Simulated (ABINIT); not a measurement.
Related calculations, starting from Al2O3 (Corundum).

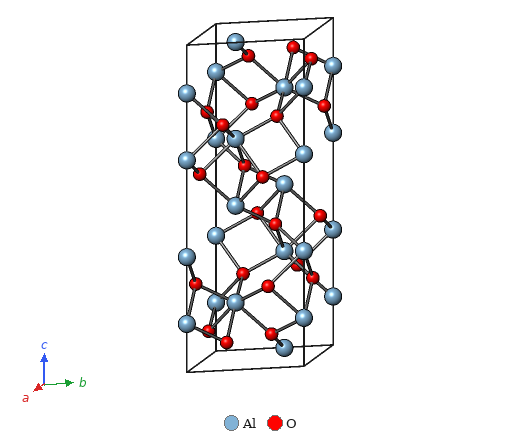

The structure (aluminium light blue, oxygen red). Some periodic images of atoms are drawn too.

```cif
data_structure
_symmetry_space_group_name_H-M 'P 1'
_symmetry_Int_Tables_number 1
_cell_length_a 5.1302
_cell_length_b 5.1302
_cell_length_c 5.1302
_cell_angle_alpha 55.287
_cell_angle_beta 55.287
_cell_angle_gamma 55.287
_cell_volume 85.02
loop_
_atom_site_label
_atom_site_type_symbol
_atom_site_fract_x
_atom_site_fract_y
_atom_site_fract_z
_atom_site_occupancy
Al1 Al 0.35216 0.35216 0.35216 1
Al2 Al 0.14784 0.14784 0.14784 1
Al3 Al 0.64784 0.64784 0.64784 1
Al4 Al 0.85216 0.85216 0.85216 1
O5 O 0.55668 0.94332 0.25000 1
O6 O 0.25000 0.55668 0.94332 1
O7 O 0.94332 0.25000 0.55668 1
O8 O 0.44332 0.05668 0.75000 1
O9 O 0.75000 0.44332 0.05668 1
O10 O 0.05668 0.75000 0.44332 1
```

The cell and positions come from the Crystallography Open Database and are kept as given unless a step says otherwise.

G0W0 on PBE (4×4×4 mesh, Godby-Needs plasmon pole), bands and screening cutoff raised together. Program: ABINIT 10.8.3.

```
                             run  1000 / bands  G0W0 gap (eV)
414 bands, screening to 201.4 eV         2.415          8.603
  293 bands, screening to 157 eV         3.413          8.530
205 bands, screening to 120.8 eV         4.878          8.457
 141 bands, screening to 90.6 eV         7.092          8.309
  72 bands, screening to 50.3 eV         13.89          8.435
```

Fit the values against 1000 / bands by a straight line and predict the withheld run, 101 bands, screening to 68.6 eV (1000 / bands = 9.901). How good is the prediction?

Least squares: the means are x = 6.338 and y = 8.467 eV; Σ(x − x̄)(y − ȳ) = -1.064 and Σ(x − x̄)² = 83.66, so the slope is -0.01272.

G0W0: 8.547 −0.01272 x eV, with an r.m.s. residual of 0.084 eV. It predicts 8.421 eV; the run gave 8.322 eV, a miss of −0.099 eV, 34 % of the range of the series. The form is too simple for this series: the cheapest rung is not yet where the law holds.

With all rows in place the slope between neighbours lies between -0.07318 and +0.02834, so the series is no line and its intercept is not to be trusted.

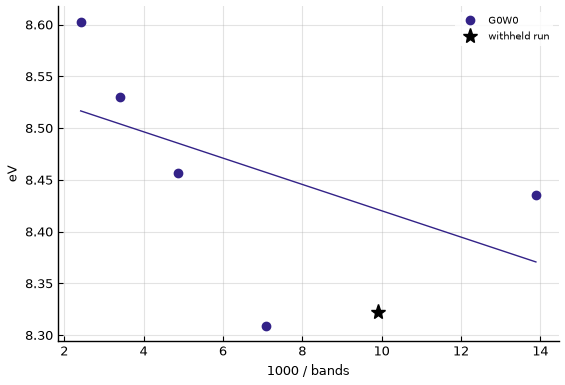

The fit and the withheld run.

Limits: not at the basis limit.

Wall times in the study that this comes from, which may hold more runs than are used here (ABINIT, PBE, Al2O3, 10 atoms, cutoff 36 Ha), all on 4 MPI ranks of Arm Neoverse V1, shared host:

| run | k-mesh | bands | screening cutoff | frequencies | wall time |
| --- | --- | --- | --- | --- | --- |
| SCF | 6×6×6 | – | – | – | 85 s |
| states at fixed density | 4×4×4 | 454 | – | – | 15 min |
| screening | 4×4×4 | 72 | 1.9 Ha | plasmon pole | 1.9 min |
| G0W0 self-energy | 4×4×4 | 72 | 1.9 Ha | plasmon pole | 12 s |
| screening | 4×4×4 | 101 | 2.5 Ha | plasmon pole | 3.3 min |
| G0W0 self-energy | 4×4×4 | 101 | 2.5 Ha | plasmon pole | 19 s |
| screening | 4×4×4 | 141 | 3.3 Ha | plasmon pole | 5.1 min |
| G0W0 self-energy | 4×4×4 | 141 | 3.3 Ha | plasmon pole | 30 s |
| screening | 4×4×4 | 205 | 4.4 Ha | plasmon pole | 8.5 min |
| G0W0 self-energy | 4×4×4 | 205 | 4.4 Ha | plasmon pole | 77 s |
| screening | 4×4×4 | 293 | 5.8 Ha | plasmon pole | 18 min |
| G0W0 self-energy | 4×4×4 | 293 | 5.8 Ha | plasmon pole | 3.2 min |
| screening | 4×4×4 | 414 | 7.4 Ha | plasmon pole | 34 min |
| G0W0 self-energy | 4×4×4 | 414 | 7.4 Ha | plasmon pole | 8.5 min |

Each time is that of one step. Some steps read the files of earlier runs, which need not all be listed here.

[Paths, hosts, dates, memory and timing lines, banners, echoed tables and standing remarks are left out of the program output.]

[Logs are printed without paths, hosts, clocks, repeated set-up lines and the standing remarks that a program may print on its own settings, such as how far it seeks lower states.]

[Runs of the session that timed out or met a known fault of the program may be left out.]

[Hosts, paths, dates, database ids (printed as entryN), source tags and the programs' standing remarks are cut or masked in the printed files.]

[G0W0 gaps are taken among the corrected bands and points alone; a level outside them can change the order at an edge.]

[Where the unnamed code stands beside ABINIT at settings called matched, ABINIT's density can come from a denser mesh and the files from another edition; pairs whose starting gaps differed by over 0.03 eV were left out, so agreement reads better than it is.]
